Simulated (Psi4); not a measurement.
# C4H4O (SMILES c1ccoc1): wB97X-V/def2-SVP

Aim: the energy change on altering one bond length of C4H4O at wB97X-V/def2-SVP, from 2 runs. 

Program for the calculation: Psi4 1.11.

1 further run of the same task is left out (set aside as unsound or not needed).

**The experiment to reproduce.**

From NIST CCCBDB, for the gas: dipole moment 0.66 D.

The runs below are set against these values where they give the same quantity.

## Step 1: Starting point

C4H4O has 9 atoms, charge 0, and is taken as a singlet. SMILES: `c1ccoc1`. Geometry: relaxed at PBE0-D4/def2-TZVP.

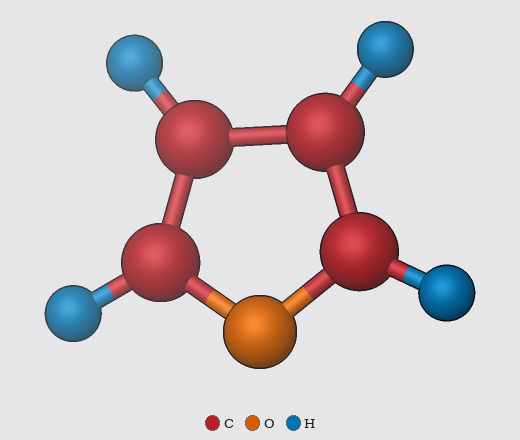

The structure, seen from a chosen angle (carbon red, oxygen orange, hydrogen blue).

## Step 2: A single-point energy at wB97X-V/def2-SVP

File c4h4o.dat:

```
memory 1.6 GB

molecule {
  0 1
  C      0.281100     0.977400    -0.084000
  C      0.817600    -0.248800    -0.579600
  C     -0.000500    -1.224800    -0.122600
  O     -1.001000    -0.697400     0.616400
  C     -0.817300     0.641100     0.630900
  H      0.663600     1.973100    -0.240900
  H      1.694300    -0.382300    -1.192800
  H     -0.006600    -2.296600    -0.230700
  H     -1.542600     1.212000     1.186300
  units angstrom
  symmetry c1
  no_reorient
  no_com
}

set basis def2-SVP
set reference rks
set puream true
set e_convergence 1e-09
set d_convergence 1e-08
set scf_type pk
set dft_radial_points 99
set dft_spherical_points 590

result = energy("wb97x-v")
print_variables()
```

Started as:

```
psi4 -i c4h4o.dat -o c4h4o.out -n 1
```

c4h4o.out:

```text
[...]
  Running in c1 symmetry.
[...]
  Nuclear repulsion =  161.791643893696119
[...]
  Multiplicity = 1
[...]
  Nalpha       = 18
  Nbeta        = 18
[...]
    Number of basis functions: 90
[...]
   @RKS iter   1:  -229.67355252880952   -1.99970e-01   4.96369e-03 DIIS/ADIIS
[...]
   @RKS iter  11:  -229.78632391665423   -1.28466e-11   8.11531e-09 DIIS
[...]
    Orbital Energies [Eh]
    ---------------------
    Doubly Occupied:
       1A    -19.287144     2A    -10.329387     3A    -10.329354
       4A    -10.279705     5A    -10.279455     6A     -1.239500
       7A     -0.926335     8A     -0.870948     9A     -0.717289
      10A     -0.682817    11A     -0.660919    12A     -0.573898
      13A     -0.552510    14A     -0.516596    15A     -0.505497
      16A     -0.478771    17A     -0.382721    18A     -0.328157
[...]
  @RKS Final Energy:  -229.78632391665423
   => Energetics <=
    Nuclear Repulsion Energy =            161.7916438936961185
    One-Electron Energy =                -630.5983243889361347
    Two-Electron Energy =                 260.9273561350788100
    DFT Exchange-Correlation Energy =     -22.0474766431334750
    Empirical Dispersion Energy =           0.0000000000000000
    VV10 Nonlocal Energy =                  0.1404770866404890
    Total Energy =                       -229.7863239166541973
[...]
 Multipole Moments:
 ------------------------------------------------------------------------------------
     Multipole            Electronic (a.u.)      Nuclear  (a.u.)        Total (a.u.)
 ------------------------------------------------------------------------------------
 L = 1.  Multiply by 2.5417464519 to convert [e a0] to [Debye]
 Dipole X            :         10.5771068          -10.4197609            0.1573459
 Dipole Y            :          8.0514568           -7.9436527            0.1078041
 Dipole Z            :         -6.7505680            6.6542926           -0.0962753
 Magnitude           :                                                    0.2136548
[...]
```

Wall time 3.5 min (1 thread of Intel Xeon Platinum 8259CL at 2.50GHz (Skylake/Cascade Lake), shared host); peak memory 1 GiB.

## Step 3: The distorted shape

File input.dat:

```
memory 1600 mb

molecule {
  0 1
  C      0.643772     0.691933    -0.361717
  C      1.180272    -0.534267    -0.857317
  C      0.362172    -1.510267    -0.400317
  O     -0.638328    -0.982867     0.338683
  C     -0.454628     0.355633     0.353183
  H      1.026272     1.687633    -0.518617
  H      2.056972    -0.667767    -1.470517
  H      0.356072    -2.582067    -0.508417
  H     -1.542600     1.212000     1.186300
  symmetry c1
  no_reorient
  no_com
}

set puream true
set e_convergence 1e-09
set d_convergence 1e-08
set scf_type pk
set dft_radial_points 99
set dft_spherical_points 590

energy_value = energy("wb97x-v/def2-SVP")
print_variables()
```

Started as:

```
psi4 -i input.dat -o output.dat -n 1
```

output.dat:

```text
[...]
  Running in c1 symmetry.
[...]
  Nuclear repulsion =  159.854791440483240
[...]
  Multiplicity = 1
[...]
  Nalpha       = 18
  Nbeta        = 18
[...]
    Number of basis functions: 90
[...]
   @RKS iter   1:  -229.56494038897677   -2.90039e-01   5.37509e-03 ADIIS/DIIS
[...]
   @RKS iter  13:  -229.70404144678696   -2.84217e-12   3.85055e-09 DIIS
[...]
    Orbital Energies [Eh]
    ---------------------
    Doubly Occupied:
       1A    -19.293248     2A    -10.366874     3A    -10.333267
       4A    -10.284969     5A    -10.283886     6A     -1.245105
       7A     -0.931045     8A     -0.865926     9A     -0.720473
      10A     -0.672344    11A     -0.646050    12A     -0.578081
      13A     -0.533974    14A     -0.512868    15A     -0.497610
      16A     -0.448169    17A     -0.386553    18A     -0.330969
[...]
  @RKS Final Energy:  -229.70404144678696
   => Energetics <=
    Nuclear Repulsion Energy =            159.8547914404832397
    One-Electron Energy =                -626.6463397624972913
    Two-Electron Energy =                 258.8890291480261681
    DFT Exchange-Correlation Energy =     -21.9418269746597971
    Empirical Dispersion Energy =           0.0000000000000000
    VV10 Nonlocal Energy =                  0.1403047018606741
    Total Energy =                       -229.7040414467869596
[...]
 Multipole Moments:
 ------------------------------------------------------------------------------------
     Multipole            Electronic (a.u.)      Nuclear  (a.u.)        Total (a.u.)
 ------------------------------------------------------------------------------------
 L = 1.  Multiply by 2.5417464519 to convert [e a0] to [Debye]
 Dipole X            :        -13.3685400           13.5675155            0.1989755
 Dipole Y            :         26.8920215          -26.8245584            0.0674631
 Dipole Z            :         11.5851118          -11.7140249           -0.1289130
 Magnitude           :                                                    0.2464976
[...]
```

Run time: 4.1 min. Hardware: 1 thread of Intel Xeon Platinum 8259CL at 2.50GHz (Skylake/Cascade Lake), shared host; peak memory 0.99 GiB.

## Step 4: What came out

At wB97X-V/def2-SVP:

```
                                                         quantity          value
                                        first shape: total energy  -229.78632 Eh
                                       first shape: dipole moment         0.54 D
                                         first shape: HOMO energy       -8.93 eV
                                         first shape: LUMO energy        2.80 eV
                                       first shape: HOMO–LUMO gap       11.73 eV
                                    distorted shape: total energy  -229.70404 Eh
                                   distorted shape: dipole moment         0.63 D
                                     distorted shape: HOMO energy       -9.01 eV
                                     distorted shape: LUMO energy        1.82 eV
                                   distorted shape: HOMO–LUMO gap       10.82 eV
energy change with the C5–H9 bond stretched from 1.077 to 1.616 Å       2.239 eV
```

What this shows: With the C5–H9 bond stretched from 1.077 to 1.616 Å the energy rises by 2.24 eV (216 kJ/mol). The first shape isn't relaxed at this level, so the change isn't measured from a minimum. Experiment gives 0.66 D for the dipole moment (NIST CCCBDB), so the computed value is 0.12 D (18 %) too low.
